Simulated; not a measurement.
# Lattice dynamics of TlCl (Fm-3m), part 3 of 3

Aim: the vibrations of TlCl (Fm-3m), their spectra, and whether the structure is stable.

DFT LDA, scalar-relativistic, plane waves, PAW; PAW set soft_1.

So far, highest frequency on the path or at a solved wavevector (cm⁻¹): step 6 (the dispersion) 167. Also lowest frequency on the path (cm⁻¹): step 6 -13.5. The relaxed cell has a = 6.197 Å (conventional setting).

## Step 7: Finite displacements in a supercell

Finite displacements in a 2×2×2 supercell give force constants from forces alone. They are exact at the wavevectors that the supercell holds, where they check the linear-response result.

input.yaml reads:

```yaml
crystal:
  lattice:
    - [0.0, 3.0983648508, 3.0983648508]
    - [3.0983648508, 0.0, 3.0983648508]
    - [3.0983648508, 3.0983648508, 0.0]
  atoms:
    - { symbol: Tl, position: [0.0, 0.0, 0.0] }
    - { symbol: Cl, position: [0.5, 0.5, 0.5] }
kpoints:
  mp_grid: { grid: [8, 8, 8] }
hamiltonian:
  xc: lda
  pseudopotentials: { kind: paw, paw: { folder: soft_1 }, xc_functional: pbe }
scf:
  occupations: { method: fixed }
output:
  eigenvalues: true
phonons:
  method: fd
  supercell: [2, 2, 2]
  temperatures: { t_max: 1000, t_step: 50 }
  qpath:
    path:
      - [[0.0, 0.0, 0.0], [0.5, 0.0, 0.5], [0.625, 0.25, 0.625]]
      - [[0.375, 0.375, 0.75], [0.0, 0.0, 0.0], [0.5, 0.5, 0.5], [0.5, 0.25, 0.75], [0.5, 0.0, 0.5]]
    npoints: 10
  non_analytic_term:
    high_frequency_dielectric_tensor: [[5.1566, 0.0, 0.0], [0.0, 5.1566, 0.0], [0.0, 0.0, 5.1566]]
    born_effective_charges:
      - { species: Tl, tensor: [[1.9265, 0.0, 0.0], [0.0, 1.9265, 0.0], [0.0, 0.0, 1.9265]] }
      - { species: Cl, tensor: [[-1.9265, 0.0, 0.0], [0.0, -1.9265, 0.0], [0.0, 0.0, -1.9265]] }
    source: "zone-centre run at this cell"
```

Run with:

```bash
$ dft run input.yaml --threads 4 --pin off --max-ram 10240MiB --backend cpu --events-out ev --progress --plain --runs-dir out
```

Numbers of over 12 decimals in the logs are rounded to 6 here.

The program printed:

```text
[...]
Crystal: 16 atoms, lattice volume = 475.902 Å³
Basis set: ecut = 420 eV, 9377 PW (Γ)
Bands: 96, of which v1, the nominal top of the filled ones, is band 80 counted from 1 (79 counted from 0)
Symmetry: 384 space group operations
k-points: 8 of 64
[...]
SCF iter   1: F=—  HF=-97552.110926 eV  |F-HF|=—  |Δ(HF+E_count)|=         —  Δρ=1.65e-8  dr2=5.01e-13  ethr=1.00e-12  ⟨swp⟩=3.0  Hψ=1948  notcnv=0
[...]
SCF iter   2: F=-97552.110926 eV  HF=-97552.110926 eV  |F-HF|=0.00e0  |Δ(HF+E_count)|=  2.91e-11  Δρ=9.13e-9  dr2=1.54e-13  ethr=1.00e-12  ⟨swp⟩=2.9  Hψ=1549  notcnv=0
SCF 1 converged in 2 iterations: F = -97552.110926 eV  dr2 = 1.54e-13
[...]
Symmetry: 8 space group operations
k-points: 13 of 64 (time reversal used)
[...]
SCF iter   7: F=-97552.110921 eV  HF=-97552.110921 eV  |F-HF|=0.00e0  |Δ(HF+E_count)|=    0.00e0  Δρ=1.45e-8  dr2=1.51e-12  ethr=1.00e-12  ⟨swp⟩=6.0  Hψ=5665  notcnv=0
SCF 2 converged in 7 iterations: F = -97552.110921 eV  dr2 = 1.51e-12
[...]
SCF iter   7: F=-97552.110921 eV  HF=-97552.110921 eV  |F-HF|=2.91e-11  |Δ(HF+E_count)|=  1.46e-11  Δρ=1.40e-8  dr2=1.28e-12  ethr=1.00e-12  ⟨swp⟩=6.1  Hψ=5375  notcnv=0
SCF 3 converged in 7 iterations: F = -97552.110921 eV  dr2 = 1.28e-12
[...]
SCF converged after 2 iterations
Free energy (F): -97552.110926 eV
[...]
Internal energy: -97552.110926 eV  (E = F + TS)
E sigma→0 (E₀):  -97552.110926 eV
Fermi energy:    5.002451 eV
[...]
--- Band table (eV; the first three rows and the last of 8) ---
  k-point 0: bands = [... 76 lower, 5.0025, 5.0025, 5.0025, 5.0025, 6.7360, 6.7360, 6.7360, 6.7360, ... 12 higher]
  k-point 1: bands = [... 76 lower, 4.5447, 4.5547, 4.5547, 4.5547, 7.2548, 7.2548, 7.2548, 7.3928, ... 12 higher]
  k-point 2: bands = [... 76 lower, 3.5909, 3.5909, 3.7424, 3.7424, 8.4210, 8.4210, 8.4210, 8.4210, ... 12 higher]
  k-point 7: bands = [... 76 lower, 3.9830, 3.9830, 3.9830, 3.9830, 8.2847, 8.2847, 8.2847, 8.2847, ... 12 higher]
--- Phonons: 2 displaced members + reference (amplitude 0.0025 Å, Σ member SCF iterations 14) ---
  symmetry images taken by strict's conditions (phonons.symmetry_images: auto; settled by no image being taken that strict refuses); asymmetry of the core-correction force 2.4e-14 eV/Å at the most on a site, 2.4e-13 eV/Å summed over every site of the supercell
  ASR residual: 1.713e-4 → 0.000e0 eV/Å²; symmetrization residual: 1.051e-4 eV/Å²
  largest component of a force at the reference: 1.5e-28 eV/Å
  ASR residual per site (eV/Å²): 1.71e-4 1.57e-5
  Γ frequencies (cm⁻¹): 0.00 0.00 0.00 89.51 89.51 89.51
[...]
```

Run time: 17 s. Hardware: 4 threads of Intel Xeon Platinum 8488C (Sapphire Rapids), shared host; peak memory 1.4 GiB.

Numbers from this step:

```yaml
atoms_in_the_supercell: 16
sum_rule_residual_before_enforcement: 1.71e-4 eV/Å²
lowest_frequency_on_the_path: -13.56 cm⁻¹
highest_frequency_on_the_path_or_at_a_solved_wavevector: 166.5 cm⁻¹
```

Interpolated from a 2×2×2 supercell, rough between the solved points, with the LO-TO term (at Γ the limit along the path; where Γ stands inside the path, tables give the limit on arrival). The phonon branches at the labelled points (cm⁻¹):

```csv
point,branch 1,branch 2,branch 3,branch 4,branch 5,branch 6
Γ,0,0,0,90,90,166
X,-14,12,12,70,82,82
U,29,35,48,92,95,107
jump to K,29,35,48,92,95,107
Γ,0,0,0,90,90,166
L,38,38,71,128,128,164
W,33,33,45,95,95,102
X,-14,12,12,70,82,82
```

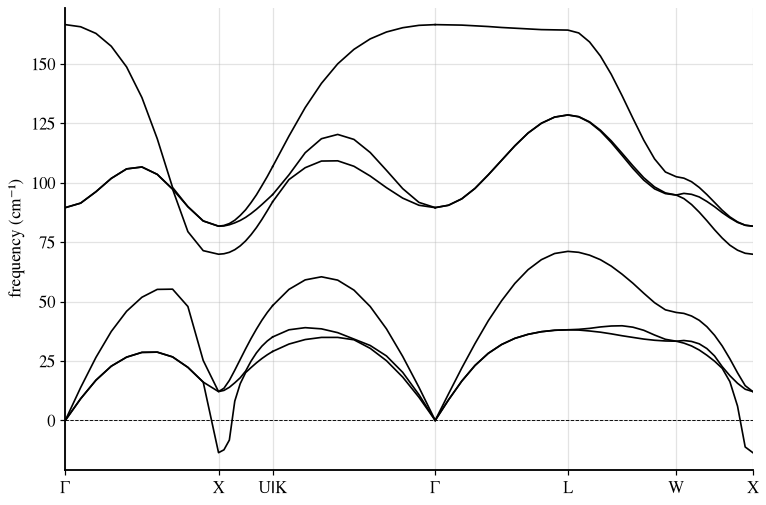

Phonon branches along the path.

The phonon density of states has structure finer than the step of the table below, so its rows give means over 10 cm⁻¹, whole bins alone (the curve runs from -13 to 167 cm⁻¹). Peaks (cm⁻¹: height): 35.0: 0.238, 55.0: 0.0614, 105.0: 0.0944.

Tetrahedra on a 18×18×18 mesh, mean over bins of 2 cm-1. Interpolated from a 2×2×2 supercell, rough between the solved points. Phonon density of states against wavenumber; means over each step:

```csv
wavenumber (cm⁻¹),phonon density of states (1/cm⁻¹/cell)
0,8.9e-5
10,0.00145
20,0.0128
30,0.0975
40,0.103
50,0.0324
60,0.0447
70,0.00923
80,0.00710
90,0.0272
100,0.0648
110,0.0799
120,0.0513
130,0.0162
140,0.0144
150,0.0167
160,0.0198
```

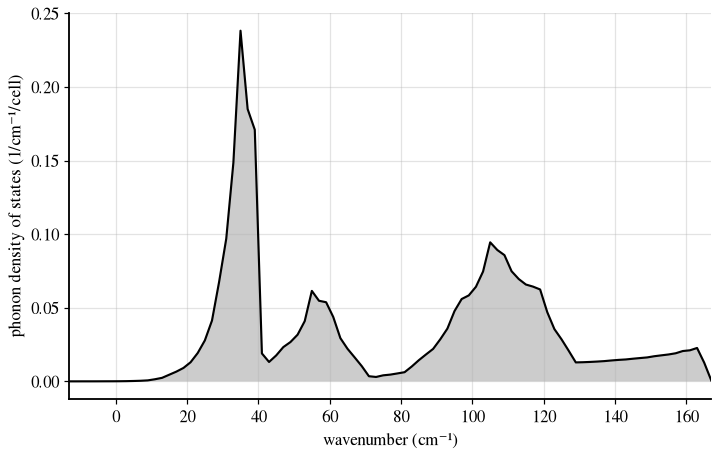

Phonon density of states against wavenumber.

At Γ the two methods differ by at most 0.0 cm⁻¹.

## Step 8: Outcome

```yaml
space_group_after_relaxation_within_0p01_a: Fm-3m
volume_per_atom: 29.7 Å³
gap_on_the_k_mesh: 1.73 eV
highest_optical_mode_at_the_zone_centre_no_lo_to_term: 89.5 cm⁻¹
top_of_the_zone_centre_spectrum_with_the_field: 166 cm⁻¹
lowest_optical_zone_centre_mode: 89.5 cm⁻¹
mean_high_frequency_dielectric_constant: 5.16
mean_static_dielectric_constant: 17.8
largest_born_charge_third_of_the_trace: 1.93 e
lowest_mode_on_the_q_mesh_acoustic_modes_at_gamma_apart: -13.5 cm⁻¹
highest_frequency_on_the_path_or_at_a_solved_wavevector: 167 cm⁻¹
imaginary_modes_on_the_4x4x4_q_mesh: yes
```

**Reading.** Modes are clearly imaginary (beyond 10i cm⁻¹) at 1 of the 8 irreducible wavevectors, most at q = (0, -0.5, -0.5) (13.5i cm⁻¹), so this structure is not a minimum of the energy. Without the field, the optical modes at Γ form one degenerate level at 90 cm⁻¹. The highest mode in this list at Γ, 89.5 cm⁻¹, is mostly motion of Cl (85 % of the kinetic energy). With the macroscopic field of the longitudinal modes the top of the zone-centre spectrum lies at 166 cm⁻¹, against 90 cm⁻¹ without it. Lattice motion raises the mean dielectric constant from 5.157 to 17.84. The strongest infrared line is at 90 cm⁻¹. Finite displacements and linear response differ by 0.0 cm⁻¹ in the highest zone-centre mode. Spin-orbit coupling is left out, which can matter for the heavy elements here. The PAW files were made for PBE and serve the other functionals too. These are harmonic frequencies at zero temperature: anharmonic shifts, linewidths and thermal expansion are left out.

[Logs are printed without paths, hosts, clocks, repeated set-up lines and the standing remarks that a program may print on its own settings, such as how far it seeks lower states.]

[Hosts, paths, dates, database ids (printed as entryN), source tags and the programs' standing remarks are cut or masked in the printed files.]
